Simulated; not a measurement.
Run report: HfSiO4, single-point calculation

- system: HfSiO4 (P-6m2, 6 atoms in the cell)
- method: DFT, PBE, plane waves, PAW, no spin polarisation

The structure was made by a generator, so it may or may not be a known phase. Some settings of this run were made unusual or wrong on purpose. Figures and captions count atoms from 1; the log counts them from 0 in places.

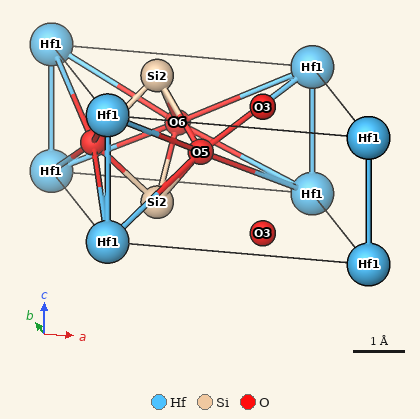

Fig. 1: The structure (ball-and-stick view of the cell of the calculation, seen slightly off an axis; atoms are numbered from 1 in the order of the input).

Input
```yaml
crystal:
  lattice:
    - [5.4715889663, 0.0, 0.0]
    - [-2.7357944832, 4.7385350439, 0.0]
    - [0.0, 0.0, 2.6153536253]
  atoms:
    - { symbol: Hf, position: [0.0, 0.0, 0.0] }
    - { symbol: Si, position: [0.3333333333, 0.6666666667, 0.0] }
    - { symbol: O, position: [0.6666666667, 0.3333333333, 0.0] }
    - { symbol: O, position: [0.0585884701, 0.5292942351, 0.5] }
    - { symbol: O, position: [0.4707057649, 0.5292942351, 0.5] }
    - { symbol: O, position: [0.4707057649, 0.9414115299, 0.5] }
basis:
  ecutwfc: "80 eV"
kpoints:
  mp_grid: { grid: [12, 12, 14] }
hamiltonian:
  xc: pbe
scf:
  occupations: { method: gaussian, width: 0.1 }
  max_iter: 80
output:
  forces: true
  eigenvalues: true
  stress: true
```

Hardware: 1 thread of Intel Xeon @ 2.50GHz (Skylake/Cascade Lake), 12 GiB of memory available, shared host.

Command:
```bash
dft run input.yaml --threads 1 --pin off --max-ram 2560MiB --backend cpu --events-out ev --progress --plain --runs-dir out
```

The program's output
```
Warning: basis.ecutwfc = 80 eV is below the records' recommended 420 eV, and the density's cutoff is lower with it unless basis.ecutrho_ratio is high enough to keep the records' density cutoff: compare with a run at a higher cutoff
Engine: dft, x86_64-unknown-linux-gnu
Pseudopotentials: kind: paw
Pseudopotential: Hf, paw, valence charge 26, recommended cutoff 420 eV (normal), Hf.paw
Pseudopotential: Si, paw, valence charge 4, recommended cutoff 420 eV (normal), Si.paw
Pseudopotential: O, paw, valence charge 6, recommended cutoff 420 eV (normal), O.paw
Functional definition: PBE
  parameter kappa = 0.804
  parameter beta = 0.06672455060314922
  exchange = pbe_x(kappa = kappa, mu = beta*pi^2/3)
  correlation = pbe_c(beta = beta)
Crystal: 6 atoms, lattice volume = 67.809 Å³
Basis set: ecut = 80 eV, 99 PW (Γ), exchange–correlation on 32×32×16 points (8 copies of the dense FFT grid, shifted against one another)
Bands: 33, of which v1, the nominal top of the filled ones, is band 27 counted from 1 (26 counted from 0)
Symmetry: 12 space group operations
Space group: P-6m2 (ITA 187), of the structure as read, at distance tolerance 4.1e-5 Å
k-points: 152 of 2016 (time reversal used)
Non-local potential: Hf, projectors of the file, l = 0: 3, l = 1: 2, l = 2: 2, l = 3: 3
Non-local potential: Si, projectors of the file, l = 0: 2, l = 1: 2, l = 2: 2
Non-local potential: O, projectors of the file, l = 0: 2, l = 1: 2, l = 2: 1
PAW form: soft (Blöchl's): semilocal exchange-correlation on the pseudo side does not see the compensation charge
PAW one-centre angular grid: Hf, 590 points (default); XC on 64 Gauss nodes
PAW one-centre angular grid: Si, 110 points (default); XC on 64 Gauss nodes
PAW one-centre angular grid: O, 110 points (default); XC on 64 Gauss nodes
Initial density: superposition of atomic densities (neutral atoms: chi_scale 0, normalization atom), corrected by the library's trained network
Initial wavefunctions: pseudopotential atomic-orbital guess
Functional: x = pbe(κ = 0.804, μ = 0.2195149727645171), c = pbe(β = 0.06672455060314922)
SCF iter   1: F=—  HF=-18156.899706 eV  |F-HF|=—  |Δ(HF+E_count)|=         —  Δρ=1.19e0  dr2=7.45e2  ethr=1.77e-3  ⟨swp⟩=1.0  Hψ=16686  notcnv=0
preconditioner: auto → Kerker (q_TF=auto, 2.627 Å⁻¹)  [metal: Δε(μ)=0.004 eV  Ē_g=11.398 eV  σ=0.100 eV  W_gap=0.02  n_scr=14 (ndim 8)  ℏωp=30.8 eV  f_vac=0.007  D(μ)=2.62/eV (n_scr^D=14)]
SCF iter   2: F=—  HF=-17900.018128 eV  |F-HF|=—  |Δ(HF+E_count)|=    2.57e2  Δρ=8.02e-1  dr2=3.51e2  ethr=1.77e-3  ⟨swp⟩=3.2  Hψ=14897  notcnv=0  defer=182
SCF iter   3: F=—  HF=-17612.717252 eV  |F-HF|=—  |Δ(HF+E_count)|=    2.87e2  Δρ=3.60e-1  dr2=2.14e2  ethr=1.77e-3  ⟨swp⟩=4.2  Hψ=16112  notcnv=0  defer=178
SCF iter   4: F=—  HF=-17575.801912 eV  |F-HF|=—  |Δ(HF+E_count)|=    3.69e1  Δρ=2.58e-1  dr2=1.10e2  ethr=1.77e-3  ⟨swp⟩=4.2  Hψ=16170  notcnv=0  defer=181
SCF iter   5: F=—  HF=-17528.069480 eV  |F-HF|=—  |Δ(HF+E_count)|=    4.77e1  Δρ=1.17e-1  dr2=2.83e1  ethr=1.77e-3  ⟨swp⟩=3.2  Hψ=12911  notcnv=0  defer=158
SCF iter   6: F=—  HF=-17523.518227 eV  |F-HF|=—  |Δ(HF+E_count)|=    4.55e0  Δρ=6.41e-2  dr2=9.65e0  ethr=1.77e-3  ⟨swp⟩=3.5  Hψ=11495  notcnv=0  defer=146
SCF iter   7: F=—  HF=-17523.126888 eV  |F-HF|=—  |Δ(HF+E_count)|=   3.91e-1  Δρ=4.74e-2  dr2=5.63e0  ethr=1.77e-3  ⟨swp⟩=1.5  Hψ=6312  notcnv=0  defer=117
SCF iter   8: F=—  HF=-17522.509577 eV  |F-HF|=—  |Δ(HF+E_count)|=   6.17e-1  Δρ=9.09e-3  dr2=1.18e-1  ethr=1.77e-3  ⟨swp⟩=2.2  Hψ=6502  notcnv=0  defer=117
SCF iter   9: F=—  HF=-17522.479755 eV  |F-HF|=—  |Δ(HF+E_count)|=   2.98e-2  Δρ=2.96e-3  dr2=1.93e-2  ethr=2.19e-4  ⟨swp⟩=1.6  Hψ=6493  notcnv=0  defer=114
SCF iter  10: F=—  HF=-17522.478041 eV  |F-HF|=—  |Δ(HF+E_count)|=   1.71e-3  Δρ=1.32e-3  dr2=4.22e-3  ethr=3.57e-5  ⟨swp⟩=1.8  Hψ=5538  notcnv=0  defer=114
SCF iter  11: F=—  HF=-17522.477599 eV  |F-HF|=—  |Δ(HF+E_count)|=   4.41e-4  Δρ=3.13e-4  dr2=2.39e-4  ethr=7.81e-6  ⟨swp⟩=1.8  Hψ=5604  notcnv=0  defer=114
SCF iter  12: F=—  HF=-17522.477571 eV  |F-HF|=—  |Δ(HF+E_count)|=   2.83e-5  Δρ=7.09e-5  dr2=1.25e-5  ethr=4.42e-7  ⟨swp⟩=1.8  Hψ=5659  notcnv=0  defer=114
SCF iter  13: F=—  HF=-17522.337411 eV  |F-HF|=—  |Δ(HF+E_count)|=   1.40e-1  Δρ=2.49e-4  dr2=3.43e-5  ethr=2.32e-8  ⟨swp⟩=3.9  Hψ=11887  notcnv=0  defer=114
SCF iter  14: F=—  HF=-17522.337411 eV  |F-HF|=—  |Δ(HF+E_count)|=   1.86e-7  Δρ=2.44e-4  dr2=3.29e-5  ethr=2.32e-8  ⟨swp⟩=1.2  Hψ=4946  notcnv=0  defer=114
SCF iter  15: F=—  HF=-17522.337407 eV  |F-HF|=—  |Δ(HF+E_count)|=   4.11e-6  Δρ=8.51e-5  dr2=4.47e-6  ethr=2.32e-8  ⟨swp⟩=1.9  Hψ=5237  notcnv=0  defer=114
SCF iter  16: F=—  HF=-17522.337407 eV  |F-HF|=—  |Δ(HF+E_count)|=   1.53e-7  Δρ=9.72e-5  dr2=5.38e-6  ethr=8.28e-9  ⟨swp⟩=1.5  Hψ=5222  notcnv=0  defer=114
SCF iter  17: F=—  HF=-17522.337406 eV  |F-HF|=—  |Δ(HF+E_count)|=   7.44e-7  Δρ=1.58e-5  dr2=1.42e-7  ethr=8.28e-9  ⟨swp⟩=2.3  Hψ=6318  notcnv=0  defer=114
SCF iter  18: F=-17522.337406 eV  HF=-17522.337406 eV  |F-HF|=2.41e-8  |Δ(HF+E_count)|=   2.53e-8  Δρ=9.58e-6  dr2=5.10e-8  ethr=1.85e-10  ⟨swp⟩=10.4  Hψ=19787  notcnv=0
SCF 1 converged in 18 iterations: F = -17522.337406 eV  dr2 = 5.10e-8
  greatest PAW one-centre occupation: 1.131 electrons in one spin orbital (limit 2), on the O atom at site 2 (counted from 0), in its partial waves of l = 0
```

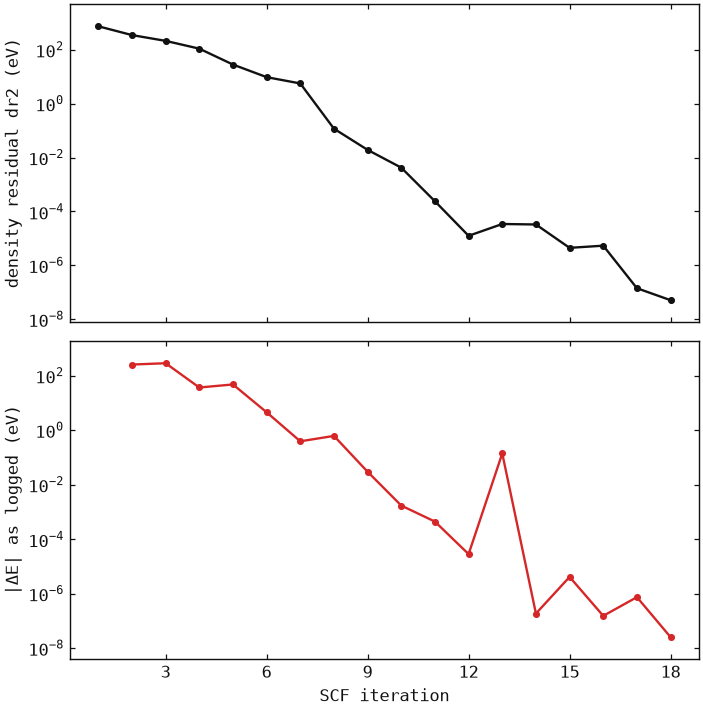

Fig. 2: Convergence of the self-consistent field: density residual dr2 and size of the energy change against the SCF iteration. The residual comes down, with one marked jump up, by a factor of about 2.5, at step 13.

```
SCF converged after 18 iterations
Free energy (F): -17522.337406 eV
Harris-Foulkes:  -17522.337406 eV  (|F-HF|=2.41e-8)
Internal energy: -17522.319304 eV  (E = F + TS)
E sigma→0 (E₀):  -17522.328355 eV
Entropy (-TS):   -0.018102 eV (-3.017 meV/atom)
Fermi energy:    13.924912 eV
--- Per-component energies (eV) ---
  E_band       = -1250.023806
  E_kinetic    = 1465.632894
  E_local      = -5055.783920  (includes V_loc(G=0)·N_el)
  E_nonlocal   = -713.287028
  E_hartree    = 1784.596600
  E_xc         = -714.069798
  E_vxc        = -782.118247  (∫ρ·V_xc dr)
  E_paw        = -8371.724124  (= ΣΔE_a)
  E_vpaw       = 266.457905  (= ΣTr[D̂ρ^β])
  E_aug_tail   = -0.119501  (compensation charges beyond the density's cutoff)
  E_ewald      = -5917.564427
  E_smearing   = -0.018102  (= −TS)
  E_closure    = -0.000000  (closes the sum)
  Σ components = -17522.337406   (vs F -17522.337406, Δ=0.00e0)
--- Forces (eV/Å), atoms counted from 1 ---
  atom   1  Hf     0.00000000    -0.00000000     0.00000000
  atom   2  Si    -0.00000000     0.00000000    -0.00000000
  atom   3  O     -0.00000000     0.00000000    -0.00000000
  atom   4  O      0.38341677     0.22136578    -0.00000000
  atom   5  O     -0.38341677     0.22136578     0.00000000
  atom   6  O      0.00000000    -0.44273155    -0.00000000
  max |Σ_I F_I| component: 1.11e-16 eV/Å
--- Stress (GPa, compression-positive) ---
       36.265856      -0.000000       0.000000
       -0.000000      36.265856       0.000000
        0.000000       0.000000     -21.126356
  P = ⅓ Tr σ = 17.1351 GPa (171.351 kbar)
--- Band table (eV; the first three rows and the last of 152) ---
  k-point 0: bands = ["-88.6372", "-67.9339", "-67.9339", "-54.8447", "-47.6564", "-44.9748", "-44.9748", "-43.3634", "-28.0038", "-28.0038", "-18.1241", "-17.0178", "-17.0178", "-15.0095", "-12.7900", "5.8494", "8.2614", "8.2614", "10.5398", "10.5398", "11.2722", "13.3613", "13.3613", "13.4841", "14.0972", "14.9579", "14.9579", "15.5909", "15.5909", "16.1939", "16.1939", "16.2810", "16.8353"]
  k-point 1: bands = ["-91.2017", "-79.8081", "-79.8081", "-66.0695", "-63.4121", "-48.1151", "-48.1151", "-43.3131", "-29.3972", "-29.3972", "-20.3440", "-17.4131", "-17.1075", "-17.1075", "-16.6746", "5.7383", "7.7346", "7.7346", "9.9115", "9.9115", "10.1748", "12.1519", "12.1519", "13.6271", "13.6271", "13.7803", "14.1468", "14.1700", "15.3004", "15.3004", "15.7223", "15.7223", "16.8936"]
  k-point 2: bands = ["-91.2240", "-79.1791", "-79.1791", "-68.0034", "-63.8220", "-50.3255", "-50.3255", "-43.1624", "-33.0666", "-33.0666", "-27.5885", "-19.5073", "-16.9952", "-16.9952", "-16.9744", "5.7487", "7.8425", "7.8425", "8.2100", "9.3827", "9.3827", "11.5205", "11.5205", "12.8593", "13.8612", "13.8612", "14.2914", "14.2933", "15.6434", "15.6434", "16.1733", "16.1733", "17.2020"]
  k-point 151: bands = ["-94.8436", "-87.1124", "-86.5077", "-80.7879", "-80.6195", "-71.0512", "-70.6920", "-64.1438", "-43.4075", "-43.3628", "-40.9806", "-18.3321", "-18.3192", "-17.7588", "-17.7426", "2.9238", "5.2943", "5.8999", "5.9768", "6.8907", "7.9826", "9.6443", "9.7046", "9.9879", "10.4929", "11.3009", "12.1811", "12.5333", "14.2942", "14.5439", "14.7431", "16.3661", "21.9144"]
```

What the run reported

| quantity | value |
| --- | --- |
| outcome | converged |
| space group (tolerance 0.01 Å) | P-6m2 (187) |
| electrons treated | 54 |
| free energy | −17522.3374 eV |
| Fermi energy | 13.925 eV |
| gap on the k-point mesh | none (metallic) |
| pressure | 17.14 GPa |
| largest force (length of the vector) | 0.443 eV/Å |
| wall time | 17 s |
| peak memory | 0.38 GiB |

Diagnosis

The input was spoiled on purpose: a cutoff far too low (`basis.ecutwfc`). The plane-wave basis is far from complete, so energies, forces and above all the stress are wrong. The run converged all the same; its numbers are those of the faulty input and shouldn't be used. Warnings of the run: the cutoff is below the recommended one.
